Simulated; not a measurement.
# LiBH4 (Ama2): the gap up the ladder of methods

What gap does each level of theory give for LiBH4 (Ama2), and in what time?

Method: density functionals, hybrids and G0W0, plane waves, PAW.

## Step 1: The starting structure

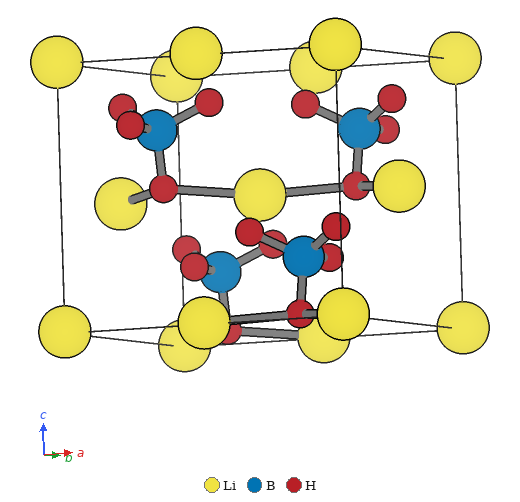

The cell as given, slightly off an axis (lithium yellow, boron blue, hydrogen red). This picture shows the conventional cell, with its axes. Bonds to atoms that aren't drawn are left out. Some periodic images of atoms are drawn too.

The cell and positions are those that the Materials Project relaxed with its own functionals (PBE, PBE+U or r2SCAN), kept fixed. At the settings of the band run the largest force is still 0.09 eV/Å. The default PAW set here is soft_2. Its files were made with PBE.

## Step 2: LDA on the 4×6×6 mesh

This step: DFT, LDA, plane waves, PAW.

File input.yaml:

```yaml
crystal:
  lattice:
    - [6.395167, 0.0, 0.0]
    - [0.0, 2.815843, 2.789496]
    - [0.0, -2.815843, 2.789496]
  atoms:
    - { symbol: Li, position: [0.5, 0.005481, 0.005481] }
    - { symbol: Li, position: [0.0, 0.005481, 0.005481] }
    - { symbol: B, position: [0.75, 0.514749, 0.981264] }
    - { symbol: B, position: [0.25, 0.981264, 0.514749] }
    - { symbol: H, position: [0.594836, 0.52733, 0.163225] }
    - { symbol: H, position: [0.405164, 0.163225, 0.52733] }
    - { symbol: H, position: [0.905164, 0.52733, 0.163225] }
    - { symbol: H, position: [0.094836, 0.163225, 0.52733] }
    - { symbol: H, position: [0.75, 0.738911, 0.773245] }
    - { symbol: H, position: [0.25, 0.773245, 0.738911] }
    - { symbol: H, position: [0.75, 0.256414, 0.810946] }
    - { symbol: H, position: [0.25, 0.810946, 0.256414] }
kpoints:
  mp_grid: { grid: [4, 6, 6] }
  band_path:
    path:
      - [0.0, 0.0, 0.0]
      - [0.0, 0.5, -0.5]
      - [0.0, 0.5046564634, -0.4953435366]
      - [0.0, 0.4953435366, 0.4953435366]
      - [0.5, 0.0, 0.0]
      - [0.5, 0.4953435366, 0.4953435366]
      - [0.5, 0.5046564634, -0.4953435366]
      - [0.5, 0.5, -0.5]
      - [0.0, 0.0, 0.3333333333]
    npoints: 1
hamiltonian:
  xc: lda
scf:
  occupations: { method: fixed }
  n_extra_bands: 8
output:
  eigenvalues: true
  forces: true
  stress: true
```

Launch:

```bash
> dft run input.yaml --threads 3 --pin off --max-ram 64512MiB --backend cuda --events-out ev --progress --plain --runs-dir out --devices 1 --max-vram 24GiB  # rebuilt from the run's record
```

Numbers of over 12 decimals in the logs are rounded to 6 here.

The program printed:

```text
scf.n_extra_bands = 8 over 10 filled bands (N_el = 20.0): the run solves 18 bands
GPUs: using 1 of 1 available (devices: 1).
Engine: dft, x86_64-unknown-linux-gnu
Pseudopotentials: kind: paw
Pseudopotential: Li, paw, valence charge 3, recommended cutoff 420 eV (normal), Li.paw
Pseudopotential: B, paw, valence charge 3, recommended cutoff 420 eV (normal), B.paw
Pseudopotential: H, paw, valence charge 1, recommended cutoff 420 eV (normal), H.paw
Functional definition: SPW92
  exchange = slater_x
  correlation = pw_c
device memory: the entry about to start is reckoned to put 1.8 GiB on a device that reports 70.7 GiB free (of which the cap on the GPU budget leaves the run 24.0 GiB)
GPU FFT provider: cuFFT
GPU libraries: cuBLAS 13.8.2, cuFFT 12.4.0, cuSOLVER 12.3.4
Crystal: 12 atoms, lattice volume = 100.465 Å³
Basis set: ecut = 420 eV, 1981 PW (Γ)
Bands: 18, of which v1, the nominal top of the filled ones, is band 10 counted from 1 (9 counted from 0)
Symmetry: 4 space group operations
Space group: Ama2 (ITA 40), of the structure as read, at distance tolerance 4.6e-5 Å
k-points: 39 of 144 (time reversal used)
Non-local potential: Li, projectors of the file, l = 0: 3, l = 1: 2, l = 2: 1
Non-local potential: B, projectors of the file, l = 0: 2, l = 1: 2, l = 2: 1
Non-local potential: H, projectors of the file, l = 0: 2, l = 1: 1
PAW form: soft (Blöchl's): semilocal exchange-correlation on the pseudo side does not see the compensation charge
PAW frozen core: B, regenerated for the run's functional, and the local potential with it (the file was generated under x = pbe(κ = 0.804, μ = 0.219515), c = pbe(β = 0.066725))
PAW one-centre angular grid: Li, 110 points (default); XC on 64 Gauss nodes
PAW one-centre angular grid: B, 110 points (default); XC on 64 Gauss nodes
PAW one-centre angular grid: H, 110 points (default); XC on 64 Gauss nodes
Initial density: superposition of atomic densities (neutral atoms: chi_scale 0, normalization atom), corrected by the library's trained network
Initial wavefunctions: pseudopotential atomic-orbital guess
GPU buffer pool allocated for 32805 grid points (all kernels)
GPU transforms: local potential and band sums: pruned to the plane-wave sphere, on 45×27×27
Functional: x = slater, c = lda
SCF iter   1: F=—  HF=-831.362008 eV  |F-HF|=—  |Δ(HF+E_count)|=         —  Δρ=1.15e-2  dr2=8.49e-2  ethr=1.77e-3  ⟨swp⟩=4.8  Hψ=3182  notcnv=0  defer=218
preconditioner: auto → none  [insulator: Δε(μ)=4.859 eV  Ē_g=11.087 eV  n_scr=16 (ndim 8)  ℏωp=14.8 eV  f_vac=0.017  ε∞_Penn≈2.8]
SCF iter   2: F=—  HF=-831.327615 eV  |F-HF|=—  |Δ(HF+E_count)|=   3.44e-2  Δρ=4.06e-3  dr2=1.09e-2  ethr=4.25e-4  ⟨swp⟩=1.0  Hψ=1014  notcnv=0  defer=203
SCF iter   3: F=—  HF=-831.322342 eV  |F-HF|=—  |Δ(HF+E_count)|=   5.27e-3  Δρ=4.22e-4  dr2=1.91e-4  ethr=5.44e-5  ⟨swp⟩=2.7  Hψ=1011  notcnv=0  defer=234
SCF iter   4: F=—  HF=-831.322286 eV  |F-HF|=—  |Δ(HF+E_count)|=   5.61e-5  Δρ=1.14e-4  dr2=7.87e-6  ethr=9.57e-7  ⟨swp⟩=2.0  Hψ=838  notcnv=0  defer=205
SCF iter   5: F=—  HF=-831.322334 eV  |F-HF|=—  |Δ(HF+E_count)|=   4.80e-5  Δρ=2.56e-5  dr2=9.18e-7  ethr=3.94e-8  ⟨swp⟩=2.0  Hψ=936  notcnv=0  defer=158
SCF iter   6: F=-831.322334 eV  HF=-831.322334 eV  |F-HF|=2.06e-9  |Δ(HF+E_count)|=   2.35e-7  Δρ=2.62e-6  dr2=5.67e-9  ethr=5.00e-10  ⟨swp⟩=8.3  Hψ=4421  notcnv=0
SCF 1 converged in 6 iterations: F = -831.322334 eV  dr2 = 5.67e-9
[...]
device memory: the entry about to start is reckoned to put 0.5 GiB on a device that reports 75.6 GiB free (of which the cap on the GPU budget leaves the run 24.0 GiB)
NSCF: frozen V_eff on 9 k-points, pencils in batches of 32, up to order 80
SCF converged after 6 iterations
Free energy (F): -831.322334 eV
Harris-Foulkes:  -831.322334 eV  (|F-HF|=2.06e-9)
Internal energy: -831.322334 eV  (E = F + TS)
E sigma→0 (E₀):  -831.322334 eV
Fermi energy:    -2.175762 eV
--- Per-component energies (eV) ---
  E_band       = -253.393909
  E_kinetic    = 251.130217
  E_local      = -563.912461  (includes V_loc(G=0)·N_el)
  E_nonlocal   = -29.864949
  E_hartree    = 159.624201
  E_xc         = -155.383202
  E_vxc        = -195.397701  (∫ρ·V_xc dr)
  E_paw        = -186.432365  (= ΣΔE_a)
  E_vpaw       = -34.587215  (= ΣTr[D̂ρ^β])
  E_aug_tail   = -0.009906  (compensation charges beyond the density's cutoff)
  E_ewald      = -306.565537
  E_core_change = 0.091669  (= ΣΔE_core)
  E_smearing   = -0.000000  (= −TS)
  E_closure    = 0.000000  (closes the sum)
  Σ components = -831.322334   (vs F -831.322334, Δ=0.00e0)
--- Forces (eV/Å), atoms counted from 1 ---
  atom   1  Li    -0.00000000     0.00000000    -0.07837151
  atom   2  Li    -0.00000000     0.00000000    -0.07837151
  atom   3  B      0.00000000    -0.08754078     0.05517276
  atom   4  B     -0.00000000     0.08754078     0.05517276
  atom   5  H     -0.08370147    -0.04080702     0.04947883
  atom   6  H      0.08370147     0.04080702     0.04947883
  atom   7  H      0.08370147    -0.04080702     0.04947883
  atom   8  H     -0.08370147     0.04080702     0.04947883
  atom   9  H      0.00000000     0.15659990     0.00767797
  atom  10  H      0.00000000    -0.15659990     0.00767797
  atom  11  H     -0.00000000    -0.00358526    -0.08340793
  atom  12  H     -0.00000000     0.00358526    -0.08340793
  max |Σ_I F_I| component: 5.79e-5 eV/Å
--- Stress (GPa, compression-positive) ---
       -2.486735      -0.000000      -0.000000
       -0.000000      -1.199233      -0.000000
       -0.000000      -0.000000      -1.504359
  P = ⅓ Tr σ = -1.7301 GPa (-17.301 kbar)
--- Band table (eV; the first three rows and the last of 39) ---
  k-point 0: bands = [... 6 lower, -3.0219, -2.4077, -2.3449, -2.2714, 3.6918, 4.7473, 6.0111, 6.1878, ... 4 higher]
  k-point 1: bands = [... 6 lower, -3.0326, -2.6615, -2.5382, -2.2129, 4.0337, 5.1096, 6.0575, 6.4508, ... 4 higher]
  k-point 2: bands = [... 6 lower, -3.7081, -2.8800, -2.6079, -2.1758, 4.6520, 5.7709, 5.8045, 6.3917, ... 4 higher]
  k-point 38: bands = [... 6 lower, -3.7243, -3.7243, -3.1724, -3.1724, 3.6165, 3.6165, 6.1894, 6.1894, ... 4 higher]
```

Wall time 2.6 s (1 × NVIDIA H100 80GB HBM3 (shared by 3 runs) with 3 threads of AMD EPYC 7R13 (Zen 3), shared host); peak memory 0.95 GiB; 3.4 s of CPU time.

This step gave:

```
pressure             : -1.730 GPa
gap                  : 4.958 eV
valence top at       : k = (0.000, 0.000, 0.333)
conduction bottom at : Y
least direct gap     : 5.804 eV
```

Over mesh and listed points the gap is 4.958 eV, from k = (0.000, 0.000, 0.333) to k = (0.000, 0.500, -0.500). The least direct gap found is 5.804 eV, at k = (0.000, 0.500, -0.500).

## Step 3: PBEsol on the 4×6×6 mesh

This step: DFT, PBEsol, plane waves, PAW.

input.yaml: that of step 2 with these lines changed.

```diff
@@ -33,3 +33,3 @@
 hamiltonian:
-  xc: lda
+  xc: pbesol
 scf:
```

The program printed:

```text
[...]
GPUs: using 1 of 1 available (devices: 1).
[...]
GPU FFT provider: cuFFT
GPU libraries: cuBLAS 13.8.2, cuFFT 12.4.0, cuSOLVER 12.3.4
Crystal: 12 atoms, lattice volume = 100.465 Å³
Basis set: ecut = 420 eV, 1981 PW (Γ), exchange–correlation on 90×54×54 points (8 copies of the dense FFT grid, shifted against one another)
Bands: 18, of which v1, the nominal top of the filled ones, is band 10 counted from 1 (9 counted from 0)
Symmetry: 4 space group operations
[...]
k-points: 39 of 144 (time reversal used)
[...]
GPU buffer pool allocated for 32805 grid points (all kernels)
[...]
SCF iter   1: F=—  HF=-840.076063 eV  |F-HF|=—  |Δ(HF+E_count)|=         —  Δρ=6.54e-3  dr2=2.83e-2  ethr=1.77e-3  ⟨swp⟩=4.4  Hψ=3289  notcnv=0  defer=210
[...]
atom   7  H      0.09009950    -0.04445997     0.05033495
  atom   8  H     -0.09009950     0.04445997     0.05033495
  atom   9  H      0.00000000     0.17143126     0.00468198
  atom  10  H      0.00000000    -0.17143126     0.00468198
  atom  11  H     -0.00000000    -0.00040393    -0.09577126
  atom  12  H     -0.00000000     0.00040393    -0.09577126
  max |Σ_I F_I| component: 5.87e-5 eV/Å
--- Stress (GPa, compression-positive) ---
       -0.935778      -0.000000      -0.000000
       -0.000000       0.246743      -0.000000
       -0.000000      -0.000000      -0.098626
  P = ⅓ Tr σ = -0.2626 GPa (-2.626 kbar)
--- Band table (eV; the first three rows and the last of 39) ---
  k-point 0: bands = [... 6 lower, -2.8970, -2.2970, -2.2282, -2.1543, 3.9915, 5.0180, 6.2691, 6.4945, ... 4 higher]
  k-point 1: bands = [... 6 lower, -2.9119, -2.5348, -2.4235, -2.0984, 4.3296, 5.3869, 6.3609, 6.7050, ... 4 higher]
  k-point 2: bands = [... 6 lower, -3.5740, -2.7559, -2.4846, -2.0620, 4.9412, 6.0631, 6.0924, 6.6643, ... 4 higher]
  k-point 38: bands = [... 6 lower, -3.5788, -3.5788, -3.0337, -3.0337, 3.9142, 3.9142, 6.4759, 6.4759, ... 4 higher]
[key lines of the parts left out:]
SCF converged after 6 iterations
Free energy (F): -840.067735 eV
Fermi energy:    -2.062050 eV
```

Run time: 2.4 s. Hardware: 1 × NVIDIA H100 80GB HBM3 (shared by 3 runs) with 3 threads; peak memory 0.99 GiB.

This step gave:

```yaml
pressure: -0.2626 GPa
gap: 5.156 eV
valence_top_at: k = (0.000, 0.000, 0.333)
conduction_bottom_at: Y
least_direct_gap: 5.982 eV
```

Over mesh and listed points the gap is 5.156 eV, from k = (0.000, 0.000, 0.333) to k = (0.000, 0.500, -0.500). The least direct gap found is 5.982 eV, at k = (0.000, 0.500, -0.500). PBEsol against LDA: 5.156 − 4.958 = +0.198 eV, with the same mesh, files and cutoff, and both edges at the same k points.

## Step 4: PBE on the 4×6×6 mesh

Levels along a band path and on the mesh show where this functional puts the band edges.

This step: DFT, PBE, plane waves, PAW.

input.yaml: that of step 3 with these lines changed.

```diff
@@ -22,16 +22,11 @@
     path:
-      - [0.0, 0.0, 0.0]
-      - [0.0, 0.5, -0.5]
-      - [0.0, 0.5046564634, -0.4953435366]
-      - [0.0, 0.4953435366, 0.4953435366]
-      - [0.5, 0.0, 0.0]
-      - [0.5, 0.4953435366, 0.4953435366]
-      - [0.5, 0.5046564634, -0.4953435366]
-      - [0.5, 0.5, -0.5]
-      - [0.0, 0.0, 0.3333333333]
-    npoints: 1
+      - [[0.0, 0.0, 0.0], [0.0, 0.5, -0.5], [0.0, 0.5046564633582, -0.4953435366418]]
+      - [[0.0, 0.4953435366418, 0.4953435366418], [0.0, 0.0, 0.0], [0.5, 0.0, 0.0], [0.5, 0.4953435366418, 0.4953435366418]]
+      - [[0.5, 0.5046564633582, -0.4953435366418], [0.5, 0.5, -0.5], [0.0, 0.5, -0.5]]
+      - [[0.0, 0.0, 0.0], [0.0, 0.5, 4.754149027527e-18], [0.5, 0.5, 4.754149027527e-18], [0.5, 0.0, 0.0], [0.5, 0.5, -0.5]]
+    npoints: 10
 hamiltonian:
-  xc: pbesol
+  xc: pbe
 scf:
-  occupations: { method: fixed }
+  occupations: { method: fermi_dirac, width: 0.02 }
   n_extra_bands: 8
@@ -41 +36,5 @@
   stress: true
+  write_density: true
+  write_potential: true
+  elf: true
+  volumetric_format: npy
```

The program printed:

```text
[...]
GPUs: using 1 of 1 available (devices: 1).
[...]
GPU FFT provider: cuFFT
GPU libraries: cuBLAS 13.8.2, cuFFT 12.4.0, cuSOLVER 12.3.4
Crystal: 12 atoms, lattice volume = 100.465 Å³
Basis set: ecut = 420 eV, 1981 PW (Γ), exchange–correlation on 90×54×54 points (8 copies of the dense FFT grid, shifted against one another)
[...]
k-point 0: bands = [... 6 lower, -2.9124, -2.3310, -2.2571, -2.1812, 4.2102, 5.2116, 6.4666, 6.6496, ... 4 higher]
  k-point 1: bands = [... 6 lower, -2.9291, -2.5483, -2.4520, -2.1287, 4.5427, 5.5768, 6.5258, 6.8846, ... 4 higher]
  k-point 2: bands = [... 6 lower, -3.5669, -2.7698, -2.5037, -2.0935, 5.1431, 6.2461, 6.2665, 6.8114, ... 4 higher]
  k-point 38: bands = [... 6 lower, -3.5638, -3.5638, -3.0316, -3.0316, 4.1148, 4.1148, 6.6769, 6.6769, ... 4 higher]
[key lines of the parts left out:]
SCF converged after 6 iterations
Free energy (F): -851.976664 eV
Fermi energy:    0.628606 eV
P = ⅓ Tr σ = 0.1796 GPa (1.796 kbar)
```

Wall time 3.2 s (1 × NVIDIA H100 80GB HBM3 (shared by 3 runs) with 3 threads); peak memory 1 GiB; 4.3 s of CPU time.

This step gave:

| Property | Result |
| --- | --- |
| pressure | 0.1796 GPa |
| gap | 5.408 eV |
| valence top at | k = (0.000, 0.000, 0.333) |
| conduction bottom at | Y |
| least direct gap | 6.205 eV |

Over mesh and path the gap is 5.408 eV, from k = (0.000, 0.000, 0.333) to k = (0.000, 0.500, -0.500). The least direct gap found is 6.205 eV, at k = (0.000, 0.500, -0.500). PBE against PBEsol: 5.408 − 5.156 = +0.252 eV, with the same mesh, files and cutoff, and both edges at the same k points.

## Step 5: r2SCAN on the 4×6×6 mesh

r2SCAN is a meta-GGA: it depends on the kinetic-energy density as well as on the density and its gradient.

This step: DFT, r2SCAN, plane waves, PAW.

input.yaml: that of step 4 with these lines changed.

```diff
@@ -22,11 +22,16 @@
     path:
-      - [[0.0, 0.0, 0.0], [0.0, 0.5, -0.5], [0.0, 0.5046564633582, -0.4953435366418]]
-      - [[0.0, 0.4953435366418, 0.4953435366418], [0.0, 0.0, 0.0], [0.5, 0.0, 0.0], [0.5, 0.4953435366418, 0.4953435366418]]
-      - [[0.5, 0.5046564633582, -0.4953435366418], [0.5, 0.5, -0.5], [0.0, 0.5, -0.5]]
-      - [[0.0, 0.0, 0.0], [0.0, 0.5, 4.754149027527e-18], [0.5, 0.5, 4.754149027527e-18], [0.5, 0.0, 0.0], [0.5, 0.5, -0.5]]
-    npoints: 10
+      - [0.0, 0.0, 0.0]
+      - [0.0, 0.5, -0.5]
+      - [0.0, 0.5046564634, -0.4953435366]
+      - [0.0, 0.4953435366, 0.4953435366]
+      - [0.5, 0.0, 0.0]
+      - [0.5, 0.4953435366, 0.4953435366]
+      - [0.5, 0.5046564634, -0.4953435366]
+      - [0.5, 0.5, -0.5]
+      - [0.0, 0.0, 0.3333333333]
+    npoints: 1
 hamiltonian:
-  xc: pbe
+  xc: r2scan
 scf:
-  occupations: { method: fermi_dirac, width: 0.02 }
+  occupations: { method: fixed }
   n_extra_bands: 8
@@ -36,5 +41 @@
   stress: true
-  write_density: true
-  write_potential: true
-  elf: true
-  volumetric_format: npy
```

The program printed:

```text
[...]
GPUs: using 1 of 1 available (devices: 1).
[...]
GPU FFT provider: cuFFT
GPU libraries: cuBLAS 13.8.2, cuFFT 12.4.0, cuSOLVER 12.3.4
Crystal: 12 atoms, lattice volume = 100.465 Å³
Basis set: ecut = 500 eV, 2563 PW (Γ), exchange–correlation on 192×120×120 points (64 copies of the dense FFT grid, shifted against one another)
[...]
k-point 0: bands = [... 6 lower, -3.2791, -2.6857, -2.6040, -2.5250, 4.3306, 5.3849, 6.7075, 7.0238, ... 4 higher]
  k-point 1: bands = [... 6 lower, -3.3015, -2.8987, -2.8081, -2.4707, 4.6705, 5.7692, 6.8632, 7.1522, ... 4 higher]
  k-point 2: bands = [... 6 lower, -3.9627, -3.1304, -2.8537, -2.4322, 5.2998, 6.4726, 6.5389, 7.0957, ... 4 higher]
  k-point 38: bands = [... 6 lower, -3.9550, -3.9550, -3.3928, -3.3928, 4.1775, 4.1775, 6.8904, 6.8904, ... 4 higher]
[key lines of the parts left out:]
SCF converged after 6 iterations
Free energy (F): -855.157214 eV
Fermi energy:    -2.432157 eV
P = ⅓ Tr σ = -0.8718 GPa (-8.718 kbar)
```

Elapsed: 2.7 s, on 1 × NVIDIA H100 80GB HBM3 (shared by 3 runs) with 3 threads; peak memory 1.1 GiB.

This step gave:

```
pressure             : -0.8718 GPa
gap                  : 5.793 eV
valence top at       : k = (0.000, 0.000, 0.333)
conduction bottom at : Y
least direct gap     : 6.621 eV
```

Over mesh and listed points the gap is 5.793 eV, from k = (0.000, 0.000, 0.333) to k = (0.000, 0.500, -0.500). The least direct gap found is 6.621 eV, at k = (0.000, 0.500, -0.500). r2SCAN against PBE: 5.793 − 5.408 = +0.385 eV. The runs also differ in plane-wave cutoff (420 eV and 500 eV), so how much of this comes from the functional alone is not known.

## Step 6: HSE06 on the 2×4×4 mesh

HSE06 mixes in a quarter of exact exchange at short range.

This step: DFT, HSE06, plane waves, PAW.

input.yaml: that of step 5 with these lines changed.

```diff
@@ -19,3 +19,3 @@
 kpoints:
-  mp_grid: { grid: [4, 6, 6] }
+  mp_grid: { grid: [2, 4, 4] }
   band_path:
@@ -33,3 +33,3 @@
 hamiltonian:
-  xc: r2scan
+  xc: hse06
 scf:
@@ -39,3 +39 @@
   eigenvalues: true
-  forces: true
-  stress: true
```

The program printed:

```text
[...]
GPUs: using 1 of 1 available (devices: 1).
[...]
davidson cushion auto → on  (no smearing: the cushion is to keep the highest requested band from converging to the state above it; pin scf.eigensolver.cushion to override)
[...]
GPU FFT provider: cuFFT
GPU libraries: cuBLAS 13.8.2, cuFFT 12.4.0, cuSOLVER 12.3.4
Crystal: 12 atoms, lattice volume = 100.465 Å³
Basis set: ecut = 420 eV, 1981 PW (Γ)
[...]
Fermi energy:    -2.994390 eV
[...]
--- Band table (eV; the first three rows and the last of 14) ---
  k-point 0: bands = [... 6 lower, -3.8836, -3.2486, -3.1614, -3.0779, 4.5694, 5.6469, 6.9194, 7.1793, ... 4 higher]
  k-point 1: bands = [... 6 lower, -4.1886, -3.5274, -3.5071, -2.9944, 5.1987, 6.3935, 6.8516, 7.5671, ... 4 higher]
  k-point 2: bands = [... 6 lower, -4.6742, -3.9929, -3.3113, -3.0020, 6.0099, 6.6687, 6.7924, 6.9906, ... 4 higher]
  k-point 13: bands = [... 6 lower, -4.5846, -4.5846, -3.9840, -3.9840, 4.4408, 4.4408, 7.1218, 7.1218, ... 4 higher]
[key lines of the parts left out:]
Free energy (F): -852.734629 eV
```

The job ended after 12 s (1 × NVIDIA H100 80GB HBM3 (shared by 3 runs) with 3 threads; peak memory 1.2 GiB).

Numbers from this step:

* gap: 6.597 eV
* valence top at: k = (0.000, 0.000, 0.333)
* conduction bottom at: Y
* least direct gap: 7.471 eV
* exact-exchange fraction: 0.25

Over mesh and listed points the gap is 6.597 eV, from k = (0.000, 0.000, 0.333) to k = (0.000, 0.500, -0.500). The least direct gap found is 7.471 eV, at k = (0.000, 0.500, -0.500). On the 2×4×4 mesh alone the same run gives 6.607 eV, so that mesh misses an edge of HSE06: 6.607 − 6.597 = +0.010 eV. HSE06 against PBE: 6.597 − 5.408 = +1.189 eV. The runs also differ in mesh (4×6×6 and 2×4×4), so how much of this comes from the functional alone is not known.

[end of part 1 of 2]

[Paths, hosts, dates, memory and timing lines, banners, echoed tables and standing remarks are left out of the program output.]

[Logs are printed without paths, hosts, clocks, repeated set-up lines and the standing remarks that a program may print on its own settings, such as how far it seeks lower states.]

[Runs of the session that timed out or met a known fault of the program may be left out.]

[Cells called generated may have been cut or substituted from an entry of the Crystallography Open Database or the Materials Project.]

[Hosts, paths, dates, database ids (printed as entryN), source tags and the programs' standing remarks are cut or masked in the printed files.]

[Where an RPA ε∞ is given, it is that of the G0W0 mesh and is not shown converged in it. Names of k-points follow the symmetry that the program found, which can be lower than the space group named. Band edges on a path are those of the sampled points; other points can move an edge, and change direct to indirect where valleys lie close.]

[Hybrid gaps are those of their k-mesh and are not shown converged in it.]
